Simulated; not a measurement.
# Lattice dynamics of BN (F-43m)

Aim: the phonons of BN (F-43m) at a cell relaxed beforehand at this level. After the zone centre comes a 4×4×4 q mesh on a 12×12×12 k mesh.

Calculated with an electronic-structure code; DFT LDA, scalar-relativistic, plane waves, PAW.

The experiments to compare with:

For BN, zinc blende (cubic) (commercial high-pressure high-temperature grown grain, about 200 um), “Strong Confinment of optical fields using localised surface phonon polaritons in cubic Boron Nitride” (2018, arxiv:1812.11146) gives, by Raman scattering, 488 nm excitation: Raman mode (TO phonon at Gamma) 1056 cm⁻¹.

This is a report of a sequence of runs, with most program output left out.

### 1. The starting structure

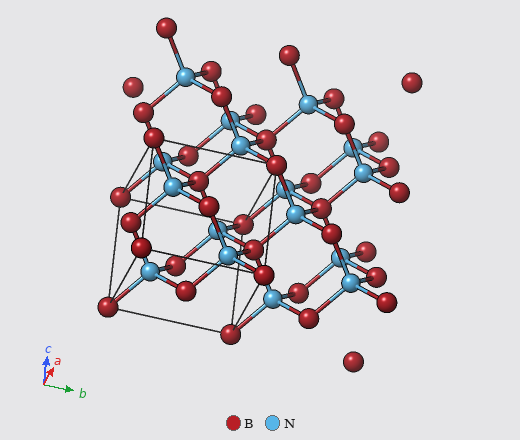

Start, viewed from a free direction; boron red, nitrogen blue. 1×2×2 cells are drawn. This picture shows the conventional cell, with its axes. Bonds to atoms that aren't drawn are left out. Some periodic images of atoms are drawn too.

As a file:

```
B N
1.0
     0.00000    1.79027    1.79027
     1.79027    0.00000    1.79027
     1.79027    1.79027    0.00000
B N
1 1
Direct
  0.00000 0.00000 0.00000
  0.75000 0.75000 0.75000
```

### 2. Zone-centre response

The cell comes from relaxations at this level that are not shown. The zone centre comes first: it holds the modes that light can see, as far as symmetry allows. The response to a homogeneous field gives the Born charges and the dielectric tensor.

input.yaml

```yaml
crystal:
  lattice:
    - [0.0, 1.7902743999, 1.7902743999]
    - [1.7902743999, 0.0, 1.7902743999]
    - [1.7902743999, 1.7902743999, 0.0]
  atoms:
    - { symbol: B, position: [0.0, 0.0, 0.0] }
    - { symbol: "N", position: [0.75, 0.75, 0.75] }
kpoints:
  mp_grid: { grid: [12, 12, 12] }
hamiltonian:
  xc: lda
scf:
  occupations: { method: fixed }
output:
  eigenvalues: true
phonons:
  method: dfpt
  dielectric: true
  rigid_motions: translations
```

Command:

```console
dft run input.yaml --threads 4 --pin off --max-ram 7168MiB --backend cpu --events-out ev --progress --plain --runs-dir out
```

Elapsed: 3.2 s, on 4 threads of Arm Neoverse V2, shared host; peak memory 0.36 GiB; 11 s of CPU time.

Numbers from this step:

```
gap on the k-mesh                                       : 4.392 eV
volume per atom                                         : 5.738 Å³
sum-rule residual before enforcement                    : 5.50e-5 eV/Å²
miss of the charge sum rule                             : 1.68e-6 e
point group                                             : -43m
highest optical mode at the zone centre (no LO-TO term) : 1068 cm⁻¹
lowest optical zone-centre mode                         : 1068 cm⁻¹
mean high-frequency dielectric constant                 : 4.566
largest Born charge (third of the trace)                : 1.878 e
mean static dielectric constant                         : 6.739
top of the zone-centre spectrum with the field          : 1298 cm⁻¹
```

Without the LO-TO term. Patterns of degenerate modes are one choice out of their space. The modes at Γ (shares of kinetic energy by element, %):

```tsv
mode	frequency (cm⁻¹)	symmetry	B %	N %
1	0.0	acoustic	44	56
2	0.0	acoustic	44	56
3	0.0	acoustic	44	56
4	1068.0	T2	56	44
5	1068.0	T2	56	44
6	1068.0	T2	56	44
```

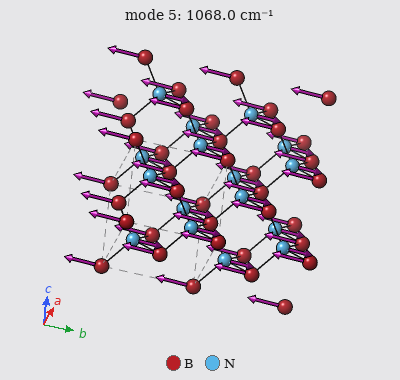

Displacement patterns of mode 5 at Γ; arrows are exaggerated. Bonds to atoms that aren't drawn are left out. 1×2×2 conventional cells are drawn. Some periodic images of atoms are drawn too.

Optical modes at the zone centre, without and with the macroscopic field of the longitudinal modes; each column is sorted by frequency, so a row need not hold one and the same mode. Modes with and without the field, by row:

```tsv
rank among optical modes	no field (cm⁻¹)	q along (1, 0, 0) (cm⁻¹)
1	1068	1068
2	1068	1068
3	1068	1298
```

Born charge (rows field, columns displacement) (e), principal values of the symmetric part by kind of site:

```tsv
atom	atoms with these values	low	middle	high	mean
B1	1	1.88	1.88	1.88	1.88
N2	1	-1.88	-1.88	-1.88	-1.88
```

In full for B1:

```
1.88 0.00 0.00
0.00 1.88 0.00
0.00 0.00 1.88
```

High-frequency dielectric tensor:

```
4.57 0.00 0.00
0.00 4.57 0.00
0.00 0.00 4.57
```

Static dielectric tensor (ions relaxed, fixed cell):

```
6.74 0.00 0.00
0.00 6.74 0.00
0.00 0.00 6.74
```

Transverse modes. Lines of the infrared spectrum (strongest = 100):

```tsv
position (cm⁻¹)	label	relative intensity
1068	T2	100
```

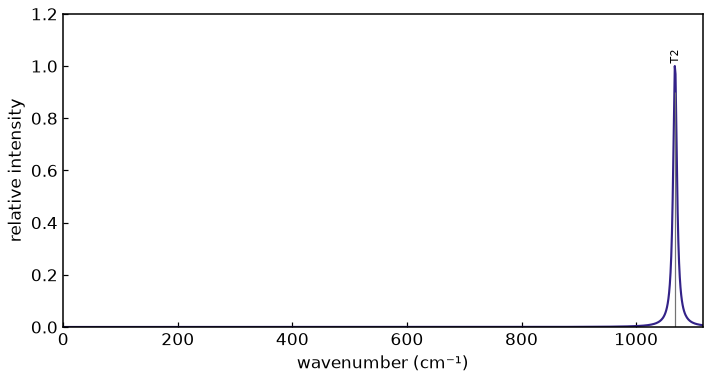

The infrared spectrum, broadened with Lorentzians of width 8 cm⁻¹; bars mark the lines.

Before it was imposed, the acoustic sum rule was missed by 5.5e-5 eV/Å² and the charge sum rule by 1.7e-6 e. Small misses are needed for a sound result but don't prove that mesh and cutoff are converged. The lowest optical mode is real, 1068 cm⁻¹.

### 3. The dispersion

Stability and thermal properties need the whole zone. Linear response on a 4×4×4 q mesh gives force constants as far as a supercell of that size would, and the tensors from the zone-centre run are typed in so that the long-range dipole term is interpolated apart.

input.yaml, the sections that differ from step 2:

```yaml
phonons:
  method: dfpt
  qmesh: [4, 4, 4]
  temperatures: { t_max: 1000, t_step: 50 }
  qpath:
    path:
      - [[0.0, 0.0, 0.0], [-0.5, -0.5, 0.0], [-0.375, -0.375, 0.25]]
      - [[-0.375, 0.0, 0.375], [0.0, 0.0, 0.0], [0.0, 0.0, 0.5], [-0.5, -0.25, 0.25], [-0.5, -0.5, 0.0]]
    npoints: 10
  non_analytic_term:
    high_frequency_dielectric_tensor: [[4.5656, 0.0, 0.0], [0.0, 4.5656, 0.0], [0.0, 0.0, 4.5656]]
    born_effective_charges:
      - { species: B, tensor: [[1.8781, 0.0, 0.0], [0.0, 1.8781, 0.0], [0.0, 0.0, 1.8781]] }
      - { species: "N", tensor: [[-1.8781, 0.0, 0.0], [0.0, -1.8781, 0.0], [0.0, 0.0, -1.8781]] }
    source: "zone-centre run at this cell"
# crystal, kpoints, hamiltonian, scf, output: as in step 2
```

Wall time 24 s (4 threads); peak memory 0.69 GiB; 89 s of CPU time.

Numbers from this step:

* sum-rule residual before enforcement: 5.38e-5 eV/Å²
* lowest frequency on the path: 0 cm⁻¹
* highest frequency on the path or at a solved wavevector: 1298 cm⁻¹
* mean frequency: 864.5 cm⁻¹
* Debye temperature (second moment): 1666 K
* logarithmic mean frequency: 823.3 cm⁻¹
* lowest mode on the q mesh (acoustic modes at Γ apart): 354.6 cm⁻¹
* zero-point energy per atom: 160.8 meV
* heat capacity at 300 K: 7.869 J/(mol atoms K)
* vibrational entropy at 300 K: 3.292 J/(mol atoms K)

Frequencies (cm⁻¹) solved at each irreducible wavevector; negative means imaginary. Frequencies by wavevector, by row:

```tsv
q in reciprocal lattice units	star	mode 1	mode 2	mode 3	mode 4	mode 5	mode 6
0 0 0	1	0	0	0	1068	1068	1068
0 0 0.25	8	354.6	354.6	638.5	1037	1037	1261
0 0 -0.5	4	487.5	487.5	987	1010	1010	1148
0 0.25 0.25	6	478.4	478.4	657	1017	1017	1273
0 0.25 -0.5	24	608.2	727.8	894.2	971.9	1012	1140
0 0.25 -0.25	12	533.4	699.5	795.5	987.1	1046	1156
0 -0.5 -0.5	3	704.4	704.4	931.7	931.7	1025	1167
0.25 -0.5 -0.25	6	792.7	815.4	887.5	990.4	995	1025
```

Interpolated from a 4×4×4 q mesh, with the LO-TO term (at Γ the limit along the path; where Γ stands inside the path, tables give the limit on arrival). Phonon branches along the path, in cm⁻¹:

```tsv
point	branch 1	branch 2	branch 3	branch 4	branch 5	branch 6
Γ	0	0	0	1068	1068	1298
X	704	704	932	932	1025	1167
U	666	873	894	944	988	1099
jump to K	666	873	894	944	988	1099
Γ	0	0	0	1068	1068	1298
L	488	488	987	1010	1010	1148
W	793	815	888	990	995	1025
X	704	704	932	932	1025	1167
```

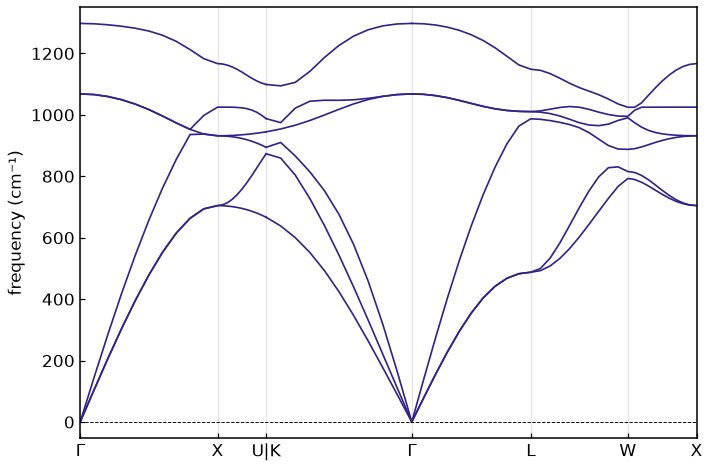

Phonon branches along the path.

The phonon density of states has structure finer than the step of the table below, so its rows give means over 100 cm⁻¹, whole bins alone (the curve runs from 5 to 1295 cm⁻¹). Peaks (cm⁻¹: height): 905.0: 0.00968, 1025.0: 0.0310, 1095.0: 0.00755.

Tetrahedra on a 32×32×32 mesh, mean over bins of 10 cm-1. Interpolated from a 4×4×4 q mesh. Table of phonon density of states by wavenumber; means over each step:

```tsv
wavenumber (cm⁻¹)	phonon density of states (1/cm⁻¹/cell)
100	8.7e-5
200	3.5e-4
300	8.7e-4
400	0.00188
500	0.00448
600	0.00578
700	0.00597
800	0.00442
900	0.00656
1000	0.0188
1100	0.00538
1200	0.00406
```

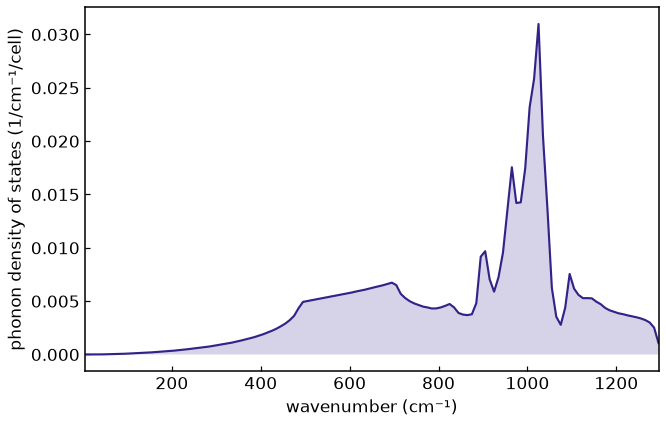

Phonon density of states, plotted against wavenumber.

Phonopy on the run's constants, 21x21x21 mesh, Gaussian sigma 9.7 cm-1. Interpolated from a 4×4×4 q mesh. Partial phonon density of states against wavenumber; read off at these points; values in 1/cm⁻¹/cell:

```tsv
wavenumber (cm⁻¹)	B	N
0.0	8.2e-6	1.0e-5
50.0	3.5e-7	3.5e-7
100.0	3.0e-5	4.0e-5
150.0	1.3e-4	1.7e-4
200.0	1.5e-4	1.9e-4
250.0	2.3e-4	3.0e-4
300.0	4.0e-4	5.0e-4
350.0	6.6e-4	8.4e-4
400.0	7.8e-4	0.00100
450.0	0.00107	0.00137
500.0	0.00226	0.00292
550.0	0.00229	0.00294
600.0	0.00243	0.00307
650.0	0.00267	0.00333
700.0	0.00291	0.00354
750.0	0.00205	0.00261
800.0	0.00181	0.00258
850.0	0.00160	0.00243
900.0	0.00240	0.00583
950.0	0.00597	0.00591
1000.0	0.0111	0.00905
1021.4	0.0149	0.0116
1050.0	0.00616	0.00474
1100.0	0.00390	0.00219
1106.7	0.00404	0.00216
1150.0	0.00350	0.00153
1200.0	0.00254	0.00146
1250.0	0.00206	0.00136
1300.0	4.4e-4	3.3e-4
```

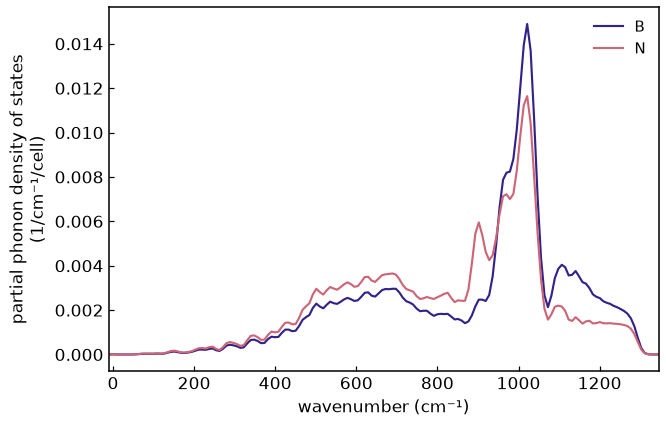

Partial phonon density of states, plotted against wavenumber.

Second derivatives of the energy by pair, one row for each kind of neighbour of each atom listed. Each entry sums the pair over the periodic images of the supercell that the q mesh stands for, and in a polar crystal it holds the long-range dipole part too. Force constants by pair, by row:

```tsv
atom	neighbour	distance (Å)	third of the trace (eV/Å²)	along the pair's line (eV/Å²)
B1	itself	0	34	–
B1	N	1.55	-7.051	-10.33
B1	B	2.532	-0.3845	-3.391
B1	N	2.969	-0.0252	0.6199
B1	B	3.581	-0.0671	-0.4942
B1	N	3.902	0.0885	0.6383
B1	B	4.385	-0.1075	-0.375
B1	N	4.651	0.0483	0.1876
B1	N	4.651	0.014	0.1611
N2	itself	0	38.66	–
N2	B	1.55	-7.051	-10.33
N2	N	2.532	-0.8531	-3.906
N2	B	2.969	-0.0252	0.6199
N2	N	3.581	0.0091	-0.2215
N2	B	3.902	0.0885	0.6383
N2	N	4.385	-0.0407	-0.2263
N2	B	4.651	0.0483	0.1876
N2	B	4.651	0.014	0.1611
```

Harmonic thermodynamic functions per atom, from the density of states. Interpolated from a 4×4×4 q mesh. Thermodynamic functions, by row:

```tsv
T (K)	F_vib (meV/atom)	S (J/mol-atom/K)	C_V (J/mol-atom/K)
0	160.8	0	0
50	160.8	0.012	0.039
100	160.7	0.117	0.395
200	160.2	1.11	3.277
300	158	3.292	7.869
400	153.2	6.154	12.07
500	145.2	9.208	15.24
600	134.1	12.2	17.51
700	120	15.03	19.12
800	103	17.66	20.29
900	83.43	20.1	21.16
1000	61.4	22.37	21.81
```

Harmonic mean-square displacement, third of the trace. Interpolated from a 4×4×4 q mesh. Mean square displacements, by row:

```tsv
T (K)	B1 U_eq (Å²)	N2 U_eq (Å²)
0	0.00195	0.00162
100	0.00197	0.00164
300	0.00224	0.0019
600	0.0031	0.00271
```

Symmetry leaves 8 wavevectors to solve. The lowest mode among them, the acoustic zeros apart, lies at q = (0, 0, 0.25) and is real, 355 cm⁻¹.

### 4. Finite displacements in a supercell

Finite displacements in a 2×2×2 supercell give force constants from forces alone. They are exact at the wavevectors that the supercell holds, where they check the linear-response result.

input.yaml, as its differences from that of step 3:

```diff
@@ -17,4 +17,4 @@
 phonons:
-  method: dfpt
-  qmesh: [4, 4, 4]
+  method: fd
+  supercell: [2, 2, 2]
   temperatures: { t_max: 1000, t_step: 50 }
```

It took 9.9 s on 4 threads; peak memory 0.45 GiB; 38 s of CPU time.

This step gave:

| Property | Result |
| --- | --- |
| atoms in the supercell | 16 |
| sum-rule residual before enforcement | 7.62e-5 eV/Å² |

Interpolated from a 2×2×2 supercell, rough between the solved points, with the LO-TO term (at Γ the limit along the path; where Γ stands inside the path, tables give the limit on arrival). Phonon branches along the path, in cm⁻¹:

```tsv
point	branch 1	branch 2	branch 3	branch 4	branch 5	branch 6
Γ	0	0	0	1068	1068	1298
X	704	704	932	932	1025	1167
U	649	853	918	957	990	1103
jump to K	649	853	918	957	990	1103
Γ	0	0	0	1068	1068	1298
L	488	488	987	1010	1010	1148
W	768	776	921	984	1011	1047
X	704	704	932	932	1025	1167
```

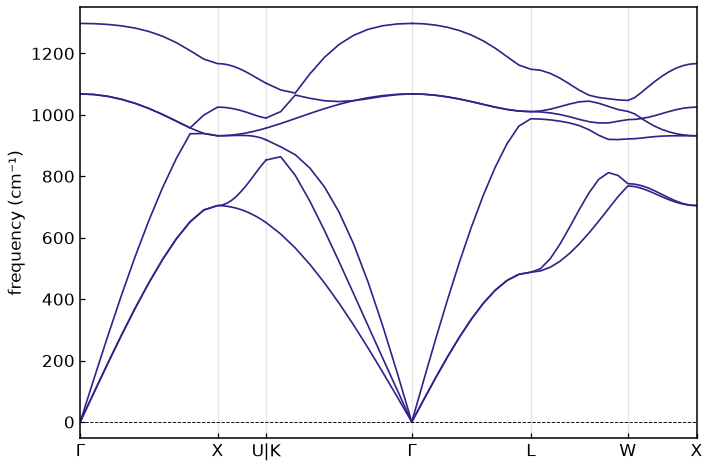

Phonon branches along the path.

The phonon density of states has structure finer than the step of the table below, so its rows give means over 100 cm⁻¹, whole bins alone (the curve runs from 5 to 1295 cm⁻¹). Peaks (cm⁻¹: height): 925.0: 0.0117, 975.0: 0.0186, 1035.0: 0.0297.

Tetrahedra on a 30×30×30 mesh, mean over bins of 10 cm-1. Interpolated from a 2×2×2 supercell, rough between the solved points. Phonon density of states against wavenumber; means over each step:

```tsv
wavenumber (cm⁻¹)	phonon density of states (1/cm⁻¹/cell)
100	1.1e-4
200	4.4e-4
300	0.00107
400	0.00225
500	0.00488
600	0.00576
700	0.00525
800	0.00389
900	0.00591
1000	0.0191
1100	0.00586
1200	0.00414
```

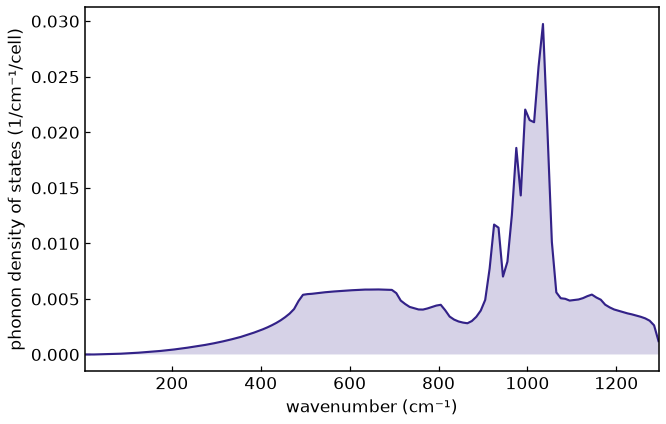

Phonon density of states, plotted against wavenumber.

At Γ the two methods differ by at most 0.0 cm⁻¹.

### 5. What came out

| Quantity | Value |
| --- | --- |
| space group (within 0.01 Å) | F-43m |
| volume per atom | 5.74 Å³ |
| gap on the k-mesh | 4.39 eV |
| highest optical mode at the zone centre (no LO-TO term) | 1068 cm⁻¹ |
| top of the zone-centre spectrum with the field | 1298 cm⁻¹ |
| lowest optical zone-centre mode | 1068 cm⁻¹ |
| mean high-frequency dielectric constant | 4.57 |
| mean static dielectric constant | 6.74 |
| largest Born charge (third of the trace) | 1.88 e |
| lowest mode on the q mesh (acoustic modes at Γ apart) | 355 cm⁻¹ |
| highest frequency on the path or at a solved wavevector | 1298 cm⁻¹ |
| zero-point energy per atom | 161 meV |
| heat capacity at 300 K | 7.87 J/(mol atoms K) |
| vibrational entropy at 300 K | 3.29 J/(mol atoms K) |
| Debye temperature (second moment) | 1666 K |
| imaginary modes on the 4×4×4 q mesh | none |

What this shows: The structure is a minimum as far as tested: no mode is imaginary at the 8 irreducible wavevectors of the 4×4×4 mesh, and the softest away from the acoustic zeros lies at 355 cm⁻¹. Without the field, the optical modes at Γ form one degenerate level at 1068 cm⁻¹. With the macroscopic field of the longitudinal modes the top of the zone-centre spectrum lies at 1298 cm⁻¹, against 1068 cm⁻¹ without it. Lattice motion raises the mean dielectric constant from 4.566 to 6.739. The strongest infrared line is at 1068 cm⁻¹. Finite displacements and linear response differ by 0.0 cm⁻¹ in the highest zone-centre mode. The program warns that the interpolation holds no quadrupole term, so branches close to Γ can be off in this crystal. These are harmonic frequencies at zero temperature: anharmonic shifts, linewidths and thermal expansion are left out.

Calculation against experiment:

| quantity | measured | LDA, PAW |
| --- | --- | --- |
| Raman mode, TO phonon at Gamma (cm⁻¹) | 1056 | 1068 (+1.1 %) |

Measured values from arxiv:1812.11146 (2018).

Verdict: The Raman mode is off by +1.1 %: good agreement. The grades are ours: good and fair within 3 and 7 % for the Raman mode. For Raman mode the calculation has a static lattice, without zero-point motion or thermal motion.

[Logs are printed without paths, hosts, clocks, repeated set-up lines and the standing remarks that a program may print on its own settings, such as how far it seeks lower states.]

[Hosts, paths, dates, database ids (printed as entryN), source tags and the programs' standing remarks are cut or masked in the printed files.]
